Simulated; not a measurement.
**TiO2: Wannier-function calculation**

The run: Wannier-function calculation of TiO2 (I4₁/amd, 6 atoms in the cell). Method and program: DFT, PBE, plane waves, PAW, no spin polarisation.

The structure derives from an entry of the Crystallography Open Database. The geometry comes from this level: r2SCAN.

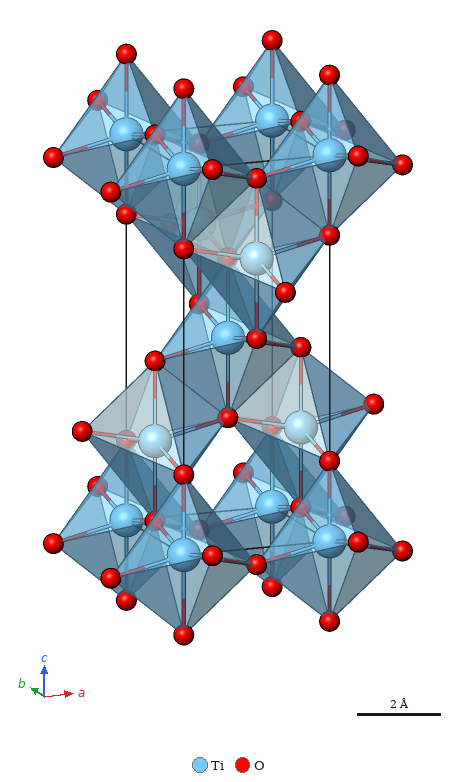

**Figure 1.** The structure (polyhedral view of the cell 2 times as large as that of the calculation, set on its symmetry axes, seen slightly off an axis; polyhedra are completed across the faces of the cell).

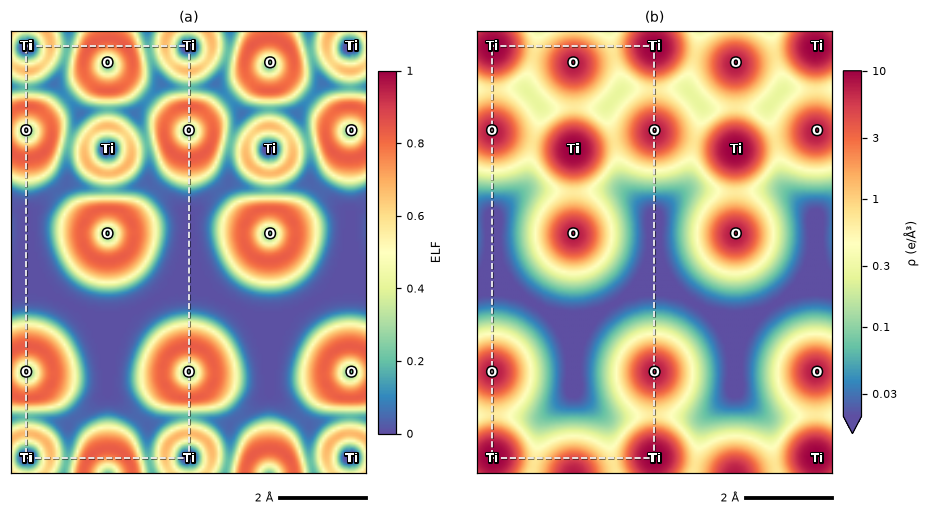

**Figure 2.** (a) ELF; (b) valence electron density on the (010) plane of the conventional cell. The plane passes through Ti and O nuclei. Ti–O (1.93 Å): ρ at the midpoint is about 0.75 e/Å³; the ELF is about 0.20 at the midpoint. Ti–O (1.99 Å): ρ at the midpoint is about 0.67 e/Å³; the ELF is about 0.20 at the midpoint. Away from the nuclei the density in this plane falls to 0.02 e/Å³ at its lowest. The strong features right at Ti lie inside the PAW spheres (semicore, d or f shells) and say nothing about bonding. Core electrons are frozen (PAW), so the fields are smoothed inside the atomic spheres.

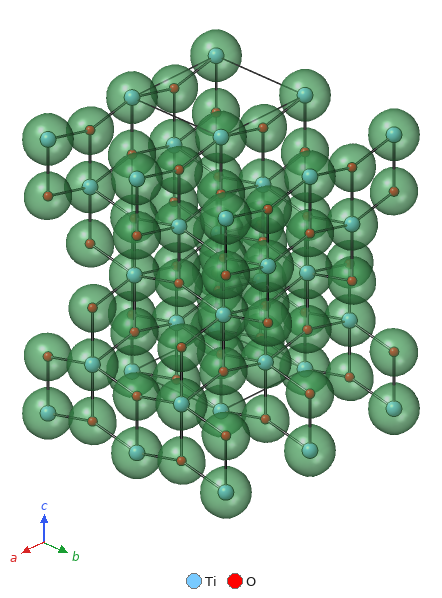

**Figure 3.** Isosurface of the valence charge density (pseudo) at 1 e/Å³ (green), seen at an oblique angle. Sticks mark near contacts. The outline is the cell set on symmetry axes. At this value the density breaks into separate islands; it holds about 70 % of the electrons treated as valence (semicore included). It is pinched off along the Ti–O (1.93 Å) and Ti–O (1.99 Å) contacts. On the grid the lowest density along these lines, outside the cores, is 0.75 e/Å³ (Ti–O, 1.93 Å) and 0.67 e/Å³ (Ti–O, 1.99 Å).

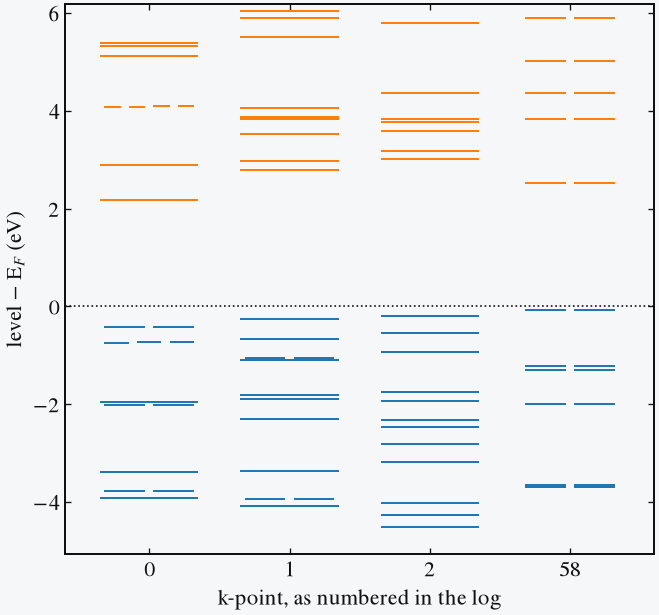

**Figure 4.** Kohn–Sham levels near the Fermi level (dotted) at the few k-points that the log prints; levels within 0.02 eV of each other stand side by side. Among these points the highest filled and lowest empty levels are 2.26 eV apart; the gap on the full mesh, 2.19 eV, has an edge at a point that isn't printed.

These pictures come from the run below.

Input:
```yaml
crystal:
  lattice:
    - [-1.8888993383, 1.8888993383, 4.7917223664]
    - [1.8888993383, -1.8888993383, 4.7917223664]
    - [1.8888993383, 1.8888993383, -4.7917223664]
  atoms:
    - { symbol: Ti, position: [0.0, 0.0, 0.0] }
    - { symbol: Ti, position: [0.75, 0.25, 0.5] }
    - { symbol: O, position: [0.2072852706, 0.2072852706, 0.0] }
    - { symbol: O, position: [0.9572852706, 0.4572852706, 0.5] }
    - { symbol: O, position: [0.5427147294, 0.0427147294, 0.5] }
    - { symbol: O, position: [0.7927147294, 0.7927147294, 0.0] }
kpoints:
  mp_grid: { grid: [8, 8, 8] }
  band_path:
    path:
      - [[0.0, 0.0, 0.0], [2.665894448069e-17, 2.729149477506e-18, 0.5], [0.25, 0.25, 0.25], [2.078337143943e-17, 0.5, 1.455612502128e-17], [0.0, 0.0, 0.0], [0.5, 0.5, -0.5], [0.2888485079568, 0.7111514920432, -0.2888485079568]]
      - [[-0.2888485079568, 0.2888485079568, 0.2888485079568], [0.0, 0.0, 0.0]]
      - [[2.665894448069e-17, 2.729149477506e-18, 0.5], [-0.07769701591353, 0.07769701591353, 0.5]]
      - [[0.5, 0.5, -0.07769701591353], [0.5, 0.5, -0.5]]
    npoints: 10
hamiltonian:
  xc: pbe
scf:
  occupations: { method: fixed }
  n_extra_bands: 22
output:
  forces: false
  stress: false
  eigenvalues: true
  wannier:
    kmesh: [6, 6, 6]
    projections: [{ species: Ti, l: d, shell: 3 }, { species: O, l: p, shell: 2 }]
    minimise: true
    write_hr: true
    conv_tol: 1.0e-08
    max_iter: 1000
    disentanglement: { window: [-20.37, 21.52], frozen_window: [2.92, 11.55] }
  write_density: true
  write_potential: true
  elf: true
  volumetric_format: npy
```

File wannier.win:
```
! dft wannier90 interface
! projections by site (counted from 0) and shell: 0 3D, 1 3D, 2 2P, 3 2P, 4 2P, 5 2P
! states of the run's bands (counted from 1): 1-38
num_bands = 38
num_wann  = 22
num_iter  = 2000
conv_tol = 1e-8
conv_window = 5
dis_win_min = -20.37
dis_win_max = 21.52
dis_froz_min = 2.92
dis_froz_max = 11.55
dis_num_iter = 10000
guiding_centres = true
ws_search_size = 2 2 3
write_hr = true

begin unit_cell_cart
Ang
            -1.8888993383             1.8888993383             4.7917223664
             1.8888993383            -1.8888993383             4.7917223664
             1.8888993383             1.8888993383            -4.7917223664
end unit_cell_cart

begin atoms_frac
Ti                       0.0                      0.0                      0.0
Ti                      0.75                     0.25                      0.5
O               0.2072852706             0.2072852706                      0.0
O               0.9572852706             0.4572852706                      0.5
O               0.5427147294             0.0427147294                      0.5
O               0.7927147294             0.7927147294                      0.0
end atoms_frac

mp_grid = 6 6 6
```

Launched with:
```bash
dft run input.yaml --threads 4 --pin off --max-ram 5529MiB --backend cpu --events-out ev --progress --plain --runs-dir out
```

The program's output:
```
scf.n_extra_bands = 22 over 24 filled bands (N_el = 48.0): the run solves 46 bands
Engine: dft, x86_64-unknown-linux-gnu
Pseudopotentials: kind: paw
Pseudopotential: Ti, paw, valence charge 12, recommended cutoff 420 eV (normal), Ti.paw
Pseudopotential: O, paw, valence charge 6, recommended cutoff 420 eV (normal), O.paw
Functional definition: PBE
  parameter kappa = 0.804
  parameter beta = 0.06672455060314922
  exchange = pbe_x(kappa = kappa, mu = beta*pi^2/3)
  correlation = pbe_c(beta = beta)
Crystal: 6 atoms, lattice volume = 68.386 Å³
Basis set: ecut = 420 eV, 1317 PW (Γ)
Bands: 46, of which v1, the nominal top of the filled ones, is band 24 counted from 1 (23 counted from 0)
Symmetry: 16 space group operations
Space group: I41/amd (ITA 141), of the structure as read, at distance tolerance 4.1e-5 Å
k-points: 59 of 512
Non-local potential: Ti, projectors of the file, l = 0: 3, l = 1: 2, l = 2: 3, l = 3: 1
Non-local potential: O, projectors of the file, l = 0: 2, l = 1: 2, l = 2: 1
PAW form: soft (Blöchl's): semilocal exchange-correlation on the pseudo side does not see the compensation charge
PAW one-centre angular grid: Ti, 590 points (default); XC on 64 Gauss nodes
PAW one-centre angular grid: O, 110 points (default); XC on 64 Gauss nodes
Initial density: superposition of atomic densities (neutral atoms: chi_scale 0, normalization atom), corrected by the library's trained network
Initial wavefunctions: pseudopotential atomic-orbital guess
Functional: x = pbe(κ = 0.804, μ = 0.2195149727645171), c = pbe(β = 0.06672455060314922)
SCF iter   1: F=—  HF=-7277.476469 eV  |F-HF|=—  |Δ(HF+E_count)|=         —  Δρ=3.44e-3  dr2=2.93e-3  ethr=1.77e-3  ⟨swp⟩=4.0  Hψ=9362  notcnv=0  defer=1043
preconditioner: auto → none  [insulator: Δε(μ)=2.199 eV  Ē_g=17.071 eV  n_scr=14 (ndim 8)  ℏωp=25.4 eV  f_vac=0.104  ε∞_Penn≈3.2]
SCF iter   2: F=—  HF=-7277.478102 eV  |F-HF|=—  |Δ(HF+E_count)|=   1.63e-3  Δρ=2.47e-3  dr2=2.94e-3  ethr=6.10e-6  ⟨swp⟩=2.7  Hψ=4405  notcnv=0  defer=1179
SCF iter   3: F=—  HF=-7277.477988 eV  |F-HF|=—  |Δ(HF+E_count)|=   1.14e-4  Δρ=1.43e-3  dr2=8.17e-4  ethr=6.10e-6  ⟨swp⟩=2.0  Hψ=2662  notcnv=0  defer=1180
SCF iter   4: F=—  HF=-7277.478186 eV  |F-HF|=—  |Δ(HF+E_count)|=   1.98e-4  Δρ=6.57e-4  dr2=1.63e-4  ethr=1.70e-6  ⟨swp⟩=2.0  Hψ=2520  notcnv=0  defer=1080
SCF iter   5: F=—  HF=-7277.478246 eV  |F-HF|=—  |Δ(HF+E_count)|=   6.00e-5  Δρ=1.46e-4  dr2=7.86e-6  ethr=3.39e-7  ⟨swp⟩=2.2  Hψ=2419  notcnv=0  defer=918
SCF iter   6: F=—  HF=-7277.478252 eV  |F-HF|=—  |Δ(HF+E_count)|=   5.71e-6  Δρ=1.46e-5  dr2=3.83e-8  ethr=2.08e-10  ⟨swp⟩=10.4  Hψ=16445  notcnv=0
SCF iter   7: F=-7277.478252 eV  HF=-7277.478252 eV  |F-HF|=1.72e-10  |Δ(HF+E_count)|=   9.64e-8  Δρ=1.79e-6  dr2=1.19e-9  ethr=7.97e-11  ⟨swp⟩=2.0  Hψ=7944  notcnv=0
SCF 1 converged in 7 iterations: F = -7277.478252 eV  dr2 = 1.19e-9
  greatest PAW one-centre occupation: 0.999 electrons in one spin orbital (limit 2), on the Ti atom at site 1 (counted from 0), in its partial waves of l = 0
NSCF: frozen V_eff on 94 k-points
NSCF: frozen V_eff on 34 k-points
the Wannier pass solved 34 of the 216 points of its mesh, and has the states at the others by symmetry: states obtained by the crystal's operations at points that were solved too leave a residual of 3.16e-13 eV (read by the count's bands and the next), within 8.33e-6 eV
SCF converged after 7 iterations
Free energy (F): -7277.478252 eV
Harris-Foulkes:  -7277.478252 eV  (|F-HF|=1.72e-10)
Internal energy: -7277.478252 eV  (E = F + TS)
E sigma→0 (E₀):  -7277.478252 eV
Fermi energy:    7.241669 eV
--- Per-component energies (eV) ---
  E_band       = -457.258807
  E_kinetic    = 1248.157109
  E_local      = -3578.493771  (includes V_loc(G=0)·N_el)
  E_nonlocal   = 196.560962
  E_hartree    = 1388.416008
  E_xc         = -492.880525
  E_vxc        = -624.191804  (∫ρ·V_xc dr)
  E_paw        = -2722.268192  (= ΣΔE_a)
  E_vpaw       = -476.132327  (= ΣTr[D̂ρ^β])
  E_aug_tail   = 0.010058  (compensation charges beyond the density's cutoff)
  E_ewald      = -3316.979902
  E_smearing   = -0.000000  (= −TS)
  E_closure    = -0.000000  (closes the sum)
  Σ components = -7277.478252   (vs F -7277.478252, Δ=0.00e0)
--- Band table (eV; the first three rows and the last of 59) ---
  k-point 0: bands = ["-49.0485", "-48.9897", "-25.5226", "-25.2875", "-25.2875", "-25.2182", "-25.2182", "-25.1319", "-10.3663", "-9.3403", "-9.2196", "-8.8639", "3.3262", "3.4625", "3.4625", "3.8493", "5.2278", "5.2278", "5.2813", "6.4987", "6.5076", "6.5076", "6.8243", "6.8243", "9.4280", "10.1422", "11.3298", "11.3298", "11.3404", "11.3404", "12.3729", "12.5685", "12.6411", "13.6248", "14.8213", "19.3132", "20.7798", "23.5321", "23.5321", "24.9036", "25.0064", "25.0890", "25.0890", "25.5657", "27.2706", "28.6977"]
  k-point 1: bands = ["-49.0457", "-48.9913", "-25.5209", "-25.3150", "-25.2971", "-25.2340", "-25.2183", "-25.1274", "-10.2175", "-9.2503", "-9.1560", "-8.8213", "3.1638", "3.2900", "3.2993", "3.8713", "4.9345", "5.3427", "5.4247", "6.1408", "6.1855", "6.1866", "6.5644", "6.9914", "10.0381", "10.2242", "10.7604", "11.0719", "11.1077", "11.2980", "12.7500", "13.1334", "13.2809", "13.8395", "15.3687", "19.4876", "20.7824", "22.1032", "24.1155", "24.2609", "24.4436", "25.4257", "25.6253", "26.3858", "26.5329", "28.8620"]
  k-point 2: bands = ["-49.0378", "-48.9962", "-25.5166", "-25.3754", "-25.3188", "-25.2723", "-25.2135", "-25.1278", "-9.8271", "-9.0470", "-8.9914", "-8.7229", "2.7158", "2.9708", "3.2075", "4.0498", "4.4323", "4.7712", "4.9109", "5.3075", "5.4875", "6.3106", "6.6920", "7.0516", "10.2573", "10.4265", "10.8214", "11.0172", "11.0710", "11.6075", "13.0466", "14.0018", "14.1422", "14.1927", "16.6880", "19.8844", "20.4689", "21.0074", "22.9033", "24.0046", "24.2203", "25.3544", "26.1935", "26.3107", "27.2702", "29.7112"]
  k-point 58: bands = ["-49.0192", "-49.0192", "-25.3307", "-25.3307", "-25.3104", "-25.3104", "-25.1950", "-25.1950", "-9.7902", "-9.7902", "-9.1286", "-9.1286", "3.5468", "3.5468", "3.5859", "3.5859", "5.2469", "5.2469", "5.9341", "5.9341", "6.0296", "6.0296", "7.1700", "7.1700", "9.7729", "9.7729", "11.0780", "11.0780", "11.6038", "11.6038", "12.2554", "12.2554", "13.1371", "13.1371", "16.7962", "16.7962", "23.2880", "23.2880", "24.0495", "24.0495", "25.2966", "25.2966", "25.4693", "25.4693", "27.7148", "27.7148"]
Wannier search: line search 1 of at most 1000: gauge-dependent spread (as the search counts it) 0.2373745 Å², largest recent change 3.8e-1 Å² and fall left 3.0e-5 Å² against conv_tol 1.0e-8 Å², 0 stops escaped
```

File v_z.tsv:
```
# z_ang	v_es[eV]	v_tot[eV]
# format = dft-planar-average/11
# xc	pbe
# density_cutoff_ev	1680
# datasets	Ti=:simpson_from_first_knot:soft	O=:simpson_from_first_knot:soft
# lattice	-1.888899338	1.888899338	4.791722366
# lattice	1.888899338	-1.888899338	4.791722366
# lattice	1.888899338	1.888899338	-4.791722366
# sites	6
# site	22	0.000000000	0.000000000	0.000000000
# site	22	0.000000000	1.888899338	2.395861183
# site	8	0.000000000	0.000000000	1.986506935
# site	8	0.000000000	1.888899338	4.382368118
# site	8	0.000000000	1.888899338	0.409354248
# site	8	0.000000000	0.000000000	7.596937798
0.000000	2.792879e0	-7.938938e0
0.137151	2.869417e0	-7.852555e0
0.274301	3.094774e0	-7.596147e0
0.411452	3.453596e0	-7.182742e0
0.548603	3.917535e0	-6.641594e0
0.685753	4.444686e0	-6.020128e0
0.822904	4.994037e0	-5.367728e0
0.960055	5.548155e0	-4.711555e0
1.097205	6.101327e0	-4.069132e0
1.234356	6.553661e0	-3.554496e0
1.371507	6.731861e0	-3.353758e0
1.508657	6.553661e0	-3.554496e0
1.645808	6.101327e0	-4.069132e0
1.782959	5.548155e0	-4.711555e0
1.920109	4.994037e0	-5.367728e0
2.057260	4.444686e0	-6.020128e0
2.194411	3.917535e0	-6.641594e0
2.331561	3.453596e0	-7.182742e0
2.468712	3.094774e0	-7.596147e0
2.605862	2.869417e0	-7.852555e0
2.743013	2.792879e0	-7.938938e0
2.880164	2.869417e0	-7.852555e0
3.017314	3.094774e0	-7.596147e0
3.154465	3.453596e0	-7.182742e0
3.291616	3.917535e0	-6.641594e0
3.428766	4.444686e0	-6.020128e0
3.565917	4.994037e0	-5.367728e0
3.703068	5.548155e0	-4.711555e0
3.840218	6.101327e0	-4.069132e0
3.977369	6.553661e0	-3.554496e0
4.114520	6.731861e0	-3.353758e0
4.251670	6.553661e0	-3.554496e0
4.388821	6.101327e0	-4.069132e0
4.525972	5.548155e0	-4.711555e0
4.663122	4.994037e0	-5.367728e0
4.800273	4.444686e0	-6.020128e0
4.937424	3.917535e0	-6.641594e0
5.074574	3.453596e0	-7.182742e0
5.211725	3.094774e0	-7.596147e0
5.348876	2.869417e0	-7.852555e0
```

File wannier.spreads.toml:
```
omega_i_ang2 = 14.745195692001928
omega_d_ang2 = 0.001933890650666202
omega_od_ang2 = 0.22923027473493807
omega_total_ang2 = 14.976359857387532
least_projectability = 0.6378342781717579
b_vectors_match_mmn = true
n_iter = 23
converged = true
rejected_fitted_steps = 0
dis_converged = true
dis_n_iter = 313
dis_n_moved = 0
dis_level_miss = 0.00017128313795379145

[[wannier]]
r = [-0.0000000015185115706021589, 1.922987759922494, 2.4120187604934813]
spread = 0.669873591691319

[[wannier]]
r = [0.03408838107721989, 0.000000006186829618047326, 0.016157657117085895]
spread = 0.66987381648951

[[wannier]]
r = [-0.034088394037393305, 1.8888993241769536, 2.3797035286702295]
spread = 0.6698738187130218

[[wannier]]
r = [0.00000006075701191615314, 0.03408845548011203, -0.01615764923648349]
spread = 0.6698738376892057

[[wannier]]
r = [0.034088417718964384, 1.8888993164865504, 2.379703502130289]
spread = 0.6698739095593069

[[wannier]]
r = [0.000000056733632132161054, -0.0340884129653892, -0.016157687384576614]
spread = 0.669873928768647

[[wannier]]
r = [-0.03408846911022548, 0.000000047904661920009255, 0.0161576782114357]
spread = 0.6698739359414603

[[wannier]]
r = [0.0000000012619178521445715, 1.854810853078251, 2.4120189424240963]
spread = 0.6698741992615016

[[wannier]]
r = [-0.00000000013591213408566218, 1.88889933832025, 0.41638530481855357]
spread = 0.6814409103573378

[[wannier]]
r = [-0.000000000023491984117889312, 0.0000000013078852231701434, 7.603968854443498]
spread = 0.681440910508563

[[wannier]]
r = [0.0000000016328496141972537, -0.000000000036022618282880927, 1.9794758783305846]
spread = 0.6814409113621243

[[wannier]]
r = [-0.00000000004734650942953077, 1.8888993349101066, 4.375337061680328]
spread = 0.6814409114125475

[[wannier]]
r = [0.00000016287789299214352, -0.0000000006450458315818766, 7.572169035548704]
spread = 0.6829742175078408

[[wannier]]
r = [-0.0000003631363938152479, 1.8888993425369671, 4.407136880174279]
spread = 0.6829742178889262

[[wannier]]
r = [0.000000001244674763211663, 1.8888992627471841, 0.3845854864825624]
spread = 0.682974218865259

[[wannier]]
r = [-0.0000000018090281602105557, 0.00000018756678643148588, 2.0112756966656122]
spread = 0.682974219665514

[[wannier]]
r = [0.0000003647960018811965, 1.888899338667361, 4.373392998264782]
spread = 0.6836122463692327

[[wannier]]
r = [0.0000000000024918506482221123, -0.00000018851457882061616, 1.977531814134588]
spread = 0.6836122467703403

[[wannier]]
r = [0.0000000001868384088474256, 1.888899413868748, 0.4183293691513389]
spread = 0.6836122478252609

[[wannier]]
r = [-0.00000016429529829432992, 0.0000000005847884765465543, 7.605912918433379]
spread = 0.6836122478913538

[[wannier]]
r = [-0.000000022942126233107525, 1.8888994359212647, 2.395861183200877]
spread = 0.7126296563756718

[[wannier]]
r = [-0.000000031407824483622033, -0.00000009740037401397622, 0.00000000001248779608903405]
spread = 0.7126296564726462

[[curvature_check]]
after_line_search = 8
omega_tilde_before_ang2 = 0.2371909452127757
krylov_steps = 48
lowest_ritz_value_ang2 = -0.006759859065309846
residual_ang2 = 8.143751320652135e-14
settled = true
first_negative_step = 2
curvature_along_ang2 = -0.004975408090231145
angle_rad = 1.0574917378442394
omega_tilde_after_ang2 = 0.2340442246324233
outcome = "escaped"

[[curvature_check]]
after_line_search = 23
omega_tilde_before_ang2 = 0.23116416538560428
krylov_steps = 64
lowest_ritz_value_ang2 = 0.0018720061660930682
residual_ang2 = 7.82207701533796e-12
settled = true
outcome = "no-negative-curvature"
```

Summary:

```tsv
quantity	value
outcome	converged
space group (tolerance 0.01 Å)	I4₁/amd (141)
electrons treated	48
free energy	−7277.4783 eV
total spread of the Wannier functions	14.976 Å²
Fermi energy	7.242 eV
gap on the k-point mesh	2.19 eV
hardware	4 threads of Intel Xeon @ 2.50GHz (Skylake/Cascade Lake), 16 GiB of memory available, shared host
wall time	25 s (CPU time 78 s)
peak memory	0.67 GiB
```

Remarks:

Settings chosen away from the usual ones: windows.
